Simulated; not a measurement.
# Phonon-limited resistivity of LaCoSi (P4/nmm)

Aim: how strongly do electrons couple to phonons in LaCoSi (P4/nmm), and what resistivity does that give?

Program: an electronic-structure code. Level of theory: DFT PBEsol, scalar-relativistic, plane waves, PAW; PAW set soft_1. Results are calculated unless marked as measured.

**Measured values to reproduce.**

For LaCoSi (reference compound for phonon subtraction), “Temperature - pressure phase diagram of CeCoSi: Pressure induced high-temperature phase” (2013, arxiv:1311.0130) quotes earlier work: Sommerfeld coefficient γ (electronic specific heat coefficient of the nonmagnetic reference) 14.5 mJ/(mol K²).

## 1. The starting structure

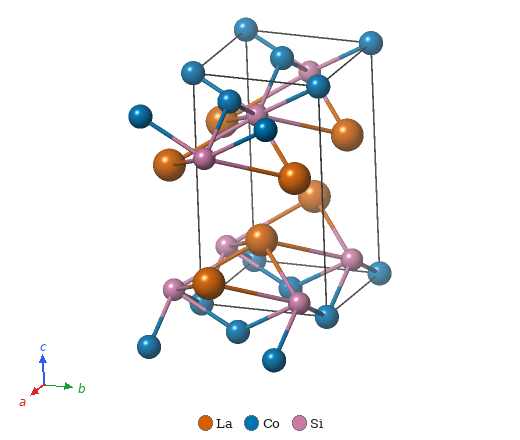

The cell as given, slightly off an axis (lanthanum orange, cobalt blue, silicon pink). 2×1×1 cells are drawn. Some periodic images of atoms are drawn too.

Coordinates:

```cif
data_structure
_symmetry_space_group_name_H-M 'P 1'
_symmetry_Int_Tables_number 1
_cell_length_a 4.0611
_cell_length_b 4.0611
_cell_length_c 7.3043
_cell_angle_alpha 90.000
_cell_angle_beta 90.000
_cell_angle_gamma 90.000
_cell_volume 120.47
loop_
_atom_site_label
_atom_site_type_symbol
_atom_site_fract_x
_atom_site_fract_y
_atom_site_fract_z
_atom_site_occupancy
La1 La 0.00000 0.50000 0.30482 1
La2 La 0.50000 0.00000 0.69518 1
Co3 Co 0.00000 0.00000 0.00000 1
Co4 Co 0.50000 0.50000 0.00000 1
Si5 Si 0.00000 0.50000 0.84600 1
Si6 Si 0.50000 0.00000 0.15400 1
```

## 2. Relaxing cell and atoms

The structure is brought to rest under this functional.

Contents of input.yaml:

```yaml
crystal:
  lattice:
    - [4.06113066, 0.0, 0.0]
    - [0.0, 4.06113066, 0.0]
    - [0.0, 0.0, 7.30427839]
  atoms:
    - { symbol: La, position: [0.0, 0.5, 0.30481981] }
    - { symbol: La, position: [0.5, 0.0, 0.69518019] }
    - { symbol: Co, position: [0.0, 0.0, 0.0], spin: 0.4 }
    - { symbol: Co, position: [0.5, 0.5, 0.0], spin: 0.4 }
    - { symbol: Si, position: [0.0, 0.5, 0.84599804] }
    - { symbol: Si, position: [0.5, 0.0, 0.15400196] }
kpoints:
  mp_grid: { grid: [6, 6, 4] }
hamiltonian:
  xc: pbesol
  pseudopotentials: { kind: paw, paw: { folder: soft_1 }, xc_functional: pbe }
scf:
  occupations: { method: gaussian, width: 0.1 }
output:
  forces: true
  stress: true
  eigenvalues: true
  populations: true
magnetization:
  spin_polarized: true
relax:
  adjacent_minimum: "off"
  f_tol: 0.005
  max_steps: 80
  cell: { stress_tol: 0.05 }
```

Started as:

```
$ dft run input.yaml --threads 8 --pin off --max-ram 20480MiB --backend cpu --events-out ev --progress --plain --runs-dir out
```

Numbers of over 12 decimals in the logs are rounded to 6 here.

Output:

```text
La: projections on atomic orbitals take those of the free atom [Kr 4d10] 4f0 5s2 5p6 5d1 6s2, of charge +0.00 (hamiltonian.pseudopotentials.projection_atoms); the dataset's partial waves leave at most 1.9e-5 of an orbital's norm unspanned inside its sphere
Engine: dft, x86_64-unknown-linux-gnu
Pseudopotentials: kind: paw
Pseudopotential: La, paw, valence charge 11, recommended cutoff 420 eV (normal), soft_1/La.paw
Pseudopotential: Co, paw, valence charge 17, recommended cutoff 420 eV (normal), soft_1/Co.paw
Pseudopotential: Si, paw, valence charge 4, recommended cutoff 420 eV (normal), soft_1/Si.paw
Functional definition: PBEsol
  exchange = pbesol_x
  correlation = pbesol_c
Crystal: 6 atoms, lattice volume = 120.468 Å³
Basis set: ecut = 420 eV, 2377 PW (Γ), exchange–correlation on 60×60×100 points (8 copies of the dense FFT grid, shifted against one another)
Bands: 39, of which v1, the nominal top of the filled ones, is band 32 counted from 1 (31 counted from 0)
Symmetry: 16 space group operations
Space group: P4/nmm (ITA 129), of the structure as read, at distance tolerance 4.9e-5 Å
Magnetic group: BNS 129.411 (UNI 1071), of the structure as read, at distance tolerance 4.9e-5 Å
k-points: 30 of 144
Non-local potential: La, projectors of the file, l = 0: 3, l = 1: 2, l = 2: 2, l = 3: 3
Non-local potential: Co, projectors of the file, l = 0: 3, l = 1: 2, l = 2: 3, l = 3: 1
Non-local potential: Si, projectors of the file, l = 0: 2, l = 1: 2, l = 2: 1
PAW form: soft (Blöchl's): semilocal exchange-correlation on the pseudo side does not see the compensation charge
PAW frozen core: La, regenerated for the run's functional, and the local potential with it (the file was generated under x = pbe(κ = 0.804, μ = 0.219515), c = pbe(β = 0.066725))
PAW frozen core: Co, regenerated for the run's functional, and the local potential with it (the file was generated under x = pbe(κ = 0.804, μ = 0.219515), c = pbe(β = 0.066725))
PAW frozen core: Si, regenerated for the run's functional, and the local potential with it (the file was generated under x = pbe(κ = 0.804, μ = 0.219515), c = pbe(β = 0.066725))
PAW one-centre angular grid: La, 590 points (default); XC on 64 Gauss nodes
PAW one-centre angular grid: Co, 590 points (default); XC on 64 Gauss nodes
PAW one-centre angular grid: Si, 110 points (default); XC on 64 Gauss nodes
Initial density: superposition of atomic densities (chi_scale 0.1, normalization cell, long waves kept (reshape's long-wave potential 0.10 eV rms))
Starting moments: Σ|m| = 0.8 μB on 2 of 6 sites
Initial wavefunctions: pseudopotential atomic-orbital guess
Functional: x = pbesol(κ = 0.804, μ = 0.123457), c = pbesol(β = 0.046)
SCF iter   1: F=—  HF=-23761.667316 eV  |F-HF|=—  |Δ(HF+E_count)|=         —  Δρ=1.00e-1 (↑1.00e-1 ↓8.48e-2)  dr2=3.63e1  dr2_m=7.87e-2  M=0.221 μB ∫|m|=0.707 μB  β_m=0.30  ethr=3.10e-3  ⟨swp⟩=7.4  Hψ=10180  notcnv=0
Mixer restart at iter 1: flushing history
preconditioner: auto → Kerker (q_TF=auto, 2.455 Å⁻¹)  [metal: Δε(μ)=0.027 eV  Ē_g=7.933 eV  σ=0.100 eV  W_gap=0.15  n_scr=36 (ndim 8)  ℏωp=22.4 eV  f_vac=0.000  D(μ)=3.64/eV (n_scr^D=28)]
spin=Collinear: Kerker preconditioning applied to the charge; magnetization (m = ρ↑ − ρ↓) channel mixes plain (no charge-response kernel on spin).
SCF iter   2: F=—  HF=-23751.366369 eV  |F-HF|=—  |Δ(HF+E_count)|=    1.03e1  Δρ=2.92e-2 (↑2.90e-2 ↓2.92e-2)  dr2=2.07e0  dr2_m=2.14e-2  M=0.489 μB ∫|m|=0.814 μB  β_m=0.27  ethr=3.10e-3  ⟨swp⟩=5.5  Hψ=6835  notcnv=0  defer=70
SCF iter   3: F=—  HF=-23753.055510 eV  |F-HF|=—  |Δ(HF+E_count)|=    1.69e0  Δρ=1.56e-2 (↑1.36e-2 ↓1.56e-2)  dr2=6.27e-1  dr2_m=1.29e-2  M=0.468 μB ∫|m|=0.804 μB  β_m=0.63  ethr=3.10e-3  ⟨swp⟩=3.0  Hψ=4158  notcnv=0  defer=100
SCF iter   4: F=—  HF=-23755.525523 eV  |F-HF|=—  |Δ(HF+E_count)|=    2.47e0  Δρ=2.79e-2 (↑2.79e-2 ↓2.08e-2)  dr2=3.43e0  dr2_m=1.91e-2  M=0.648 μB ∫|m|=0.865 μB  β_m=0.71  ethr=9.80e-4  ⟨swp⟩=3.9  Hψ=3966  notcnv=0  defer=100  recentre
SCF iter   5: F=—  HF=-23755.990584 eV  |F-HF|=—  |Δ(HF+E_count)|=   4.65e-1  Δρ=9.42e-3 (↑9.42e-3 ↓6.51e-3)  dr2=5.30e-1  dr2_m=5.56e-3  M=0.643 μB ∫|m|=0.914 μB  β_m=0.90  ethr=9.80e-4  ⟨swp⟩=3.8  Hψ=3902  notcnv=0  defer=98
SCF iter   6: F=—  HF=-23756.178893 eV  |F-HF|=—  |Δ(HF+E_count)|=   1.88e-1  Δρ=3.23e-3 (↑2.83e-3 ↓3.23e-3)  dr2=4.27e-2  dr2_m=1.50e-4  M=0.692 μB ∫|m|=1.032 μB  β_m=0.94  ethr=8.28e-4  ⟨swp⟩=4.5  Hψ=4533  notcnv=0  defer=101
SCF iter   7: F=—  HF=-23756.198181 eV  |F-HF|=—  |Δ(HF+E_count)|=         —  Δρ=1.39e-3 (↑1.08e-3 ↓1.39e-3)  dr2=8.50e-3  dr2_m=5.96e-5  M=0.684 μB ∫|m|=1.043 μB  β_m=0.94  ethr=6.67e-5  ⟨swp⟩=2.7  Hψ=3460  notcnv=0  defer=101
Mixer restart at iter 7: flushing history
SCF iter   8: F=—  HF=-23756.201702 eV  |F-HF|=—  |Δ(HF+E_count)|=   3.52e-3  Δρ=2.90e-3 (↑2.90e-3 ↓2.53e-3)  dr2=2.19e-2  dr2_m=4.23e-5  M=0.688 μB ∫|m|=1.049 μB  β_m=0.57  ethr=1.33e-5  ⟨swp⟩=2.6  Hψ=4579  notcnv=0  defer=101  recentre
SCF iter   9: F=—  HF=-23756.199824 eV  |F-HF|=—  |Δ(HF+E_count)|=   1.88e-3  Δρ=9.55e-4 (↑9.24e-4 ↓9.55e-4)  dr2=4.75e-3  dr2_m=7.02e-6  M=0.680 μB ∫|m|=1.046 μB  β_m=0.51  ethr=1.33e-5  ⟨swp⟩=2.1  Hψ=4450  notcnv=0  defer=101
SCF iter  10: F=—  HF=-23756.199961 eV  |F-HF|=—  |Δ(HF+E_count)|=   1.37e-4  Δρ=1.78e-4 (↑1.78e-4 ↓1.33e-4)  dr2=6.99e-5  dr2_m=9.24e-7  M=0.681 μB ∫|m|=1.049 μB  β_m=0.76  ethr=7.43e-6  ⟨swp⟩=2.0  Hψ=3293  notcnv=0  defer=99
SCF iter  11: F=—  HF=-23756.200010 eV  |F-HF|=—  |Δ(HF+E_count)|=   4.90e-5  Δρ=1.10e-4 (↑1.10e-4 ↓4.48e-5)  dr2=1.78e-5  dr2_m=1.39e-6  M=0.682 μB ∫|m|=1.051 μB  β_m=0.88  ethr=1.09e-7  ⟨swp⟩=2.0  Hψ=3730  notcnv=0  defer=98
SCF iter  12: F=—  HF=-23756.200016 eV  |F-HF|=—  |Δ(HF+E_count)|=   5.99e-6  Δρ=4.70e-5 (↑4.70e-5 ↓6.64e-6)  dr2=4.12e-6  dr2_m=5.06e-7  M=0.682 μB ∫|m|=1.052 μB  β_m=0.94  ethr=2.77e-8  ⟨swp⟩=2.0  Hψ=3221  notcnv=0  defer=98
SCF iter  13: F=—  HF=-23756.200016 eV  |F-HF|=—  |Δ(HF+E_count)|=   2.26e-7  Δρ=1.99e-5 (↑1.99e-5 ↓7.47e-6)  dr2=1.04e-6  dr2_m=4.56e-8  M=0.682 μB ∫|m|=1.053 μB  β_m=0.96  ethr=6.44e-9  ⟨swp⟩=1.6  Hψ=2794  notcnv=0  defer=98
SCF iter  14: F=—  HF=-23756.200016 eV  |F-HF|=—  |Δ(HF+E_count)|=  4.00e-10  Δρ=7.78e-6 (↑7.78e-6 ↓5.51e-6)  dr2=2.10e-7  dr2_m=1.90e-9  M=0.682 μB ∫|m|=1.053 μB  β_m=0.98  ethr=1.63e-9  ⟨swp⟩=1.6  Hψ=2593  notcnv=0  defer=98
SCF iter  15: F=—  HF=-23756.200016 eV  |F-HF|=—  |Δ(HF+E_count)|=   2.63e-9  Δρ=1.64e-6 (↑1.64e-6 ↓4.31e-7)  dr2=5.52e-9  dr2_m=5.53e-10  M=0.682 μB ∫|m|=1.053 μB  β_m=0.99  ethr=3.29e-10  ⟨swp⟩=2.0  Hψ=3310  notcnv=0  defer=98
[...]
Initial wavefunctions: pseudopotential atomic-orbital guess (no wavefunctions were taken with the density)
iter 1 solved again at ethr=1.94e-6 eV; its pass at ethr=3.10e-3 eV (dr2=1.24e-3 eV) is discarded
SCF iter   1: F=—  HF=-23756.269302 eV  |F-HF|=—  |Δ(HF+E_count)|=         —  Δρ=5.39e-5 (↑5.39e-5 ↓4.81e-5)  dr2=1.26e-5  dr2_m=2.29e-8  M=0.427 μB ∫|m|=0.684 μB  β_m=0.65  ethr=1.94e-6  ⟨swp⟩=3.1  Hψ=17293  notcnv=0
preconditioner: auto → Kerker (q_TF=auto, 2.165 Å⁻¹)  [metal: Δε(μ)=0.071 eV  Ē_g=7.774 eV  σ=0.100 eV  W_gap=0.38  n_scr=16 (ndim 8)  ℏωp=23.0 eV  f_vac=0.000  D(μ)=2.19/eV (n_scr^D=16)]
spin=Collinear: Kerker preconditioning applied to the charge; magnetization (m = ρ↑ − ρ↓) channel mixes plain (no charge-response kernel on spin).
SCF iter   2: F=—  HF=-23756.269295 eV  |F-HF|=—  |Δ(HF+E_count)|=   7.79e-6  Δρ=2.10e-5 (↑1.82e-5 ↓2.10e-5)  dr2=1.05e-6  dr2_m=3.75e-9  M=0.427 μB ∫|m|=0.684 μB  β_m=0.50  ethr=1.98e-8  ⟨swp⟩=2.0  Hψ=4111  notcnv=0
SCF iter   3: F=—  HF=-23756.269297 eV  |F-HF|=—  |Δ(HF+E_count)|=   2.66e-6  Δρ=1.35e-5 (↑1.35e-5 ↓1.23e-5)  dr2=5.99e-7  dr2_m=8.02e-10  M=0.427 μB ∫|m|=0.684 μB  β_m=0.47  ethr=1.64e-9  ⟨swp⟩=2.0  Hψ=4287  notcnv=0
SCF iter   4: F=—  HF=-23756.269297 eV  |F-HF|=—  |Δ(HF+E_count)|=   4.51e-7  Δρ=9.06e-6 (↑9.06e-6 ↓8.91e-6)  dr2=2.66e-7  dr2_m=9.79e-11  M=0.427 μB ∫|m|=0.684 μB  β_m=0.73  ethr=9.35e-10  ⟨swp⟩=2.0  Hψ=3139  notcnv=0
SCF iter   5: F=—  HF=-23756.269298 eV  |F-HF|=—  |Δ(HF+E_count)|=   1.16e-6  Δρ=1.25e-5 (↑1.25e-5 ↓1.16e-5)  dr2=6.94e-7  dr2_m=2.89e-10  M=0.427 μB ∫|m|=0.684 μB  β_m=0.87  ethr=4.15e-10  ⟨swp⟩=2.0  Hψ=2932  notcnv=0  recentre
SCF iter   6: F=—  HF=-23756.269299 eV  |F-HF|=—  |Δ(HF+E_count)|=   8.57e-7  Δρ=8.95e-6 (↑8.95e-6 ↓8.75e-6)  dr2=3.64e-7  dr2_m=4.81e-11  M=0.427 μB ∫|m|=0.684 μB  β_m=0.93  ethr=4.15e-10  ⟨swp⟩=2.0  Hψ=3198  notcnv=0
SCF iter   7: F=—  HF=-23756.269300 eV  |F-HF|=—  |Δ(HF+E_count)|=   6.94e-7  Δρ=1.33e-6 (↑6.36e-7 ↓1.33e-6)  dr2=4.03e-9  dr2_m=1.32e-10  M=0.427 μB ∫|m|=0.684 μB  β_m=0.97  ethr=4.15e-10  ⟨swp⟩=3.4  Hψ=4728  notcnv=0
SCF iter   8: F=—  HF=-23756.269300 eV  |F-HF|=—  |Δ(HF+E_count)|=   2.48e-9  Δρ=5.43e-7 (↑5.43e-7 ↓5.35e-8)  dr2=4.72e-10  dr2_m=7.79e-11  M=0.427 μB ∫|m|=0.684 μB  β_m=0.98  ethr=6.29e-12  ⟨swp⟩=2.8  Hψ=4662  notcnv=0
SCF iter   9: F=—  HF=-23756.269300 eV  |F-HF|=—  |Δ(HF+E_count)|=  5.71e-10  Δρ=1.26e-7 (↑4.27e-8 ↓1.26e-7)  dr2=3.61e-11  dr2_m=2.49e-12  M=0.427 μB ∫|m|=0.684 μB  β_m=0.94  ethr=1.00e-12  ⟨swp⟩=2.5  Hψ=4109  notcnv=0
SCF iter  10: F=—  HF=-23756.269300 eV  |F-HF|=—  |Δ(HF+E_count)|=  3.64e-12  Δρ=5.90e-8 (↑3.85e-8 ↓5.90e-8)  dr2=1.23e-11  dr2_m=1.28e-13  M=0.427 μB ∫|m|=0.684 μB  β_m=0.95  ethr=1.00e-12  ⟨swp⟩=1.0  Hψ=2340  notcnv=0
SCF iter  11: F=—  HF=-23756.269300 eV  |F-HF|=—  |Δ(HF+E_count)|=  2.18e-11  Δρ=1.18e-7 (↑1.18e-7 ↓1.08e-7)  dr2=7.75e-11  dr2_m=3.65e-14  M=0.427 μB ∫|m|=0.684 μB  β_m=0.97  ethr=1.00e-12  ⟨swp⟩=1.0  Hψ=2340  notcnv=0
SCF iter  12: F=-23756.269300 eV  HF=-23756.269300 eV  |F-HF|=2.91e-11  |Δ(HF+E_count)|=  7.28e-12  Δρ=8.06e-8 (↑8.06e-8 ↓7.49e-8)  dr2=3.28e-11  dr2_m=1.20e-14  M=0.427 μB ∫|m|=0.684 μB  ethr=1.00e-12  ⟨swp⟩=3.9  Hψ=7737  notcnv=0
SCF 8 converged in 12 iterations: F = -23756.269300 eV  dr2 = 3.28e-11
relax step   8: F+E_penalty+E_count = -23756.26929963 eV  Δ(F+E_penalty+E_count) = +1.101e-3 eV  max|allowed force component| = 3.133e-4 eV/Å  Δτ_max = 0.0000 Å  P = +0.008 GPa  Ω = 114.347 Å³  stress off target by 9.48e-3 GPa  SCF on the basis re-selected at this cell (its energy is not comparable with the rows above)  (12 SCF iters)
basis re-selected at this cell: Δ(F+E_penalty+E_count) = +1.101e-3 eV, ΔP = -0.002 GPa vs the last step (what re-selecting the basis moved, of the pressure what is left beyond the Pulay correction that the steps carried, after the strain that the cell walked since its last selection, with what the two solves' SCF thresholds leave and, on support functions, any second-order correction that the steps lacked; it is no measure of the basis error at this ecutwfc). The dense FFT grid was sized anew with the basis: this SCF ran on 27×27×50 points, the steps before it on 30×30×50, so part of this shift can come from that change (see relax.cell in the input reference). [rest of the remark cut]
SCF converged after 12 iterations
Magnetization: 0.4270 μB (32.2135 up, 31.7865 down)
Absolute magnetization: 0.6839 μB (∫|ρ↑−ρ↓|, with the PAW one-centre terms)
Spin contamination: 0.0357 ħ² per cell (⟨S²⟩ above its minimum at these occupations)
Per-site moments (μB) at R_I (Å): [(-0.014457, 1.245760), (-0.014457, 1.245760), (0.274382, 0.949675), (0.274382, 0.949675), (-0.00700953, 0.949675), (-0.00700953, 0.949675)]
Free energy (F): -23756.269300 eV
Harris-Foulkes:  -23756.269300 eV  (|F-HF|=2.91e-11)
Internal energy: -23756.258362 eV  (E = F + TS)
E sigma→0 (E₀):  -23756.263831 eV
Entropy (-TS):   -0.010938 eV (-1.823 meV/atom)
Fermi energy:    13.120787 eV
--- Per-component energies (eV) ---
  E_band       = -649.189825
  E_kinetic    = 1053.775169
  E_local      = -10611.490073  (includes V_loc(G=0)·N_el)
  E_nonlocal   = 1097.371376
  E_hartree    = 4854.363975
  E_xc         = -586.001035
  E_vxc        = -631.163147  (∫ρ·V_xc dr)
  E_paw        = -14734.162566  (= ΣΔE_a)
  E_vpaw       = -1266.410354  (= ΣTr[D̂ρ^β])
  E_aug_tail   = 0.000028  (compensation charges beyond the density's cutoff)
  E_ewald      = -4830.893269
  E_core_change = 0.778033  (= ΣΔE_core)
  E_smearing   = -0.010938  (= −TS)
  E_closure    = 0.000000  (closes the sum)
  Σ components = -23756.269300   (vs F -23756.269300, Δ=0.00e0)
--- Forces (eV/Å), atoms counted from 1 ---
  atom   1  La     0.00000000     0.00000000     0.00031326
  atom   2  La     0.00000000     0.00000000    -0.00031326
  atom   3  Co     0.00000000     0.00000000     0.00000000
  atom   4  Co    -0.00000000     0.00000000    -0.00000000
  atom   5  Si    -0.00000000     0.00000000    -0.00022279
  atom   6  Si     0.00000000     0.00000000     0.00022279
  max |Σ_I F_I| component: 5.42e-20 eV/Å
--- Stress (GPa, compression-positive) ---
        0.007245      -0.000000      -0.000000
       -0.000000       0.007245       0.000000
       -0.000000       0.000000       0.009483
  P = ⅓ Tr σ = 0.0080 GPa (0.080 kbar)
--- Band table (eV; the first three rows and the last of 60) ---
  k-point 0 ↑: bands = [... 28 lower, 12.1507, 12.2847, 12.5225, 12.9360, 13.0540, 13.1705, 14.4351, 14.8196, ... 3 higher]
  k-point 1 ↑: bands = [... 28 lower, 12.2067, 12.2067, 12.3513, 12.5225, 13.4831, 13.7489, 14.8727, 14.8903, ... 3 higher]
  k-point 2 ↑: bands = [... 28 lower, 12.1595, 12.2655, 12.2655, 12.5225, 13.7975, 14.0507, 14.9042, 14.9042, ... 3 higher]
  k-point 29 ↓: bands = [... 28 lower, 11.8471, 11.8471, 12.0635, 12.0635, 13.4764, 13.4764, 14.3420, 14.3420, ... 3 higher]
--- Relaxed structure (7 steps of the walk, 7 accepted, 1 SCFs on fresh bases) ---
  F+E_penalty+E_count = -23756.26929963 eV   max|allowed force component| = 3.133e-4 eV/Å   (the final SCF, on the basis selected at the relaxed cell)
  cell:  # Å, volume = 114.3470 Å³
    - [3.976354, 0, 0.0]
    - [0, 3.976354, 0.0]
    - [0.0, 0.0, 7.231939]
  atoms:
    - { symbol: La, position: [0, 0.500000, 0.314336] }
    - { symbol: La, position: [0.500000, 0, 0.685664] }
    - { symbol: Co, position: [0, 0, 0] }
    - { symbol: Co, position: [0.500000, 0.500000, 0] }
    - { symbol: Si, position: [0, 0.500000, 0.839489] }
    - { symbol: Si, position: [0.500000, 0, 0.160511] }
--- Löwdin populations: 6 sites ---
  site symbol       q [e]    m [muB]
     0     La     11.0837    -0.0372
     1     La     11.0837    -0.0372
     2     Co     16.4345     0.2752
     3     Co     16.4345     0.2752
     4     Si      4.2466    -0.0144
     5     Si      4.2466    -0.0144
  spilling = 0.007350 (of n_electrons = 64.000000)
```

Run time: 18 s. Hardware: 8 threads of INTEL XEON PLATINUM 8581C at 2.30GHz (Emerald Rapids), shared host; peak memory 0.83 GiB; 2.1 min of CPU time.

The steps of the relaxation:

```tsv
step	energy less that of the first step (eV)	largest force component (eV/Å)	pressure (GPa)	volume (Å³)
1	0.0000	0.1109	-2.69	120.47
2	-0.0288	0.1945	1.31	110.07
3	-0.0658	0.0723	-0.38	115.09
4	-0.0676	0.0838	-0.78	115.04
5	-0.0702	0.0153	-0.13	114.39
6	-0.0704	0.0142	-0.03	114.35
7	-0.0704	0.0002	0.01	114.35
8*	-0.0693	0.0003	0.01	114.35
```

Relaxation steps marked * repeat the geometry before them on a plane-wave basis chosen anew for their cell, so energy and pressure can jump there.

Forces are held to the 16 operations that the run works with; a distortion that breaks them can't arise in this run.

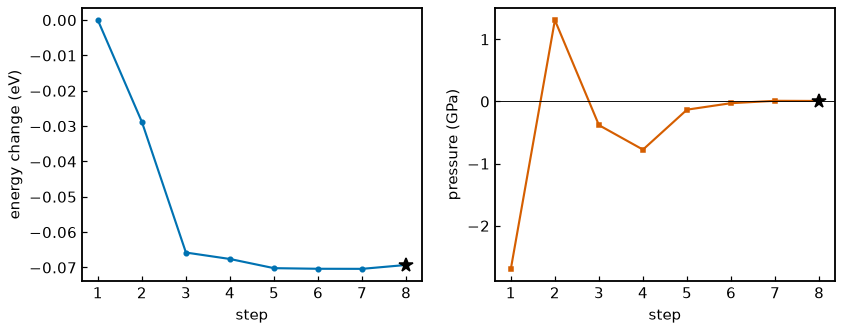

Energy and pressure along the relaxation. Stars mark steps on a basis chosen anew.

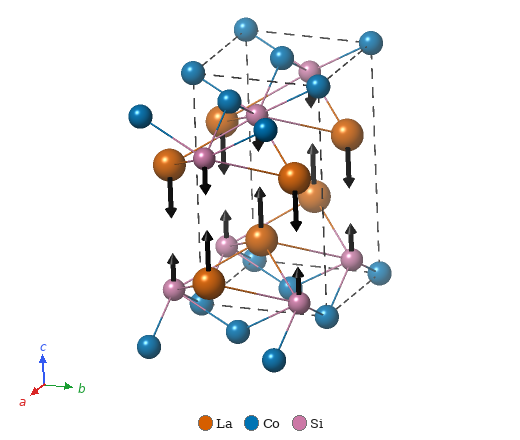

Displacements in the relaxation, exaggerated, measured against the changing cell; the longest in the cell stands for 0.07 Å. 2×1×1 cells are drawn. Some periodic images of atoms are drawn too.

```tsv
conventional cell, symmetrised	before	after	change
a (Å)	4.061	3.976	-2.1 %
b (Å)	4.061	3.976	-2.1 %
c (Å)	7.304	7.232	-1.0 %
volume (Å³/atom)	20.08	19.06	-5.1 %
```

The atoms that moved most (Å, as changes of fractional coordinates times the final cell):

```tsv
atom	dx	dy	dz	length
La1	0.000	0.000	0.069	0.069
La2	0.000	0.000	-0.069	0.069
Si5	0.000	0.000	-0.047	0.047
Si6	0.000	0.000	0.047	0.047
```

The relaxed structure:

```xyz
6
Lattice="3.9764 0.0000 0.0000 0.0000 3.9764 0.0000 0.0000 0.0000 7.2319" Properties=species:S:1:pos:R:3 pbc="T T T"
La    0.0000    1.9882    2.2733
La    1.9882    0.0000    4.9587
Co    0.0000    0.0000    0.0000
Co    1.9882    1.9882    0.0000
Si    0.0000    1.9882    6.0711
Si    1.9882    0.0000    1.1608
```

Numbers from this step:

* magnetization: 0.4270 μB
* absolute magnetization: 0.6839 μB
* site moments: -0.01446, -0.01446, 0.2744, 0.2744, -0.007010, -0.007010 μB
* pressure: 0.007991 GPa
* volume per atom: 19.06 Å³/atom
* metallic on mesh: yes
* gap on the k-mesh: 0 eV

The largest force is now 3.1e-4 eV/Å and the largest stress component 0.0095 GPa.

(Continued in part 2 of 4.)

[Logs are printed without paths, hosts, clocks, repeated set-up lines and the standing remarks that a program may print on its own settings, such as how far it seeks lower states.]

[Hosts, paths, dates, database ids (printed as entryN), source tags and the programs' standing remarks are cut or masked in the printed files.]
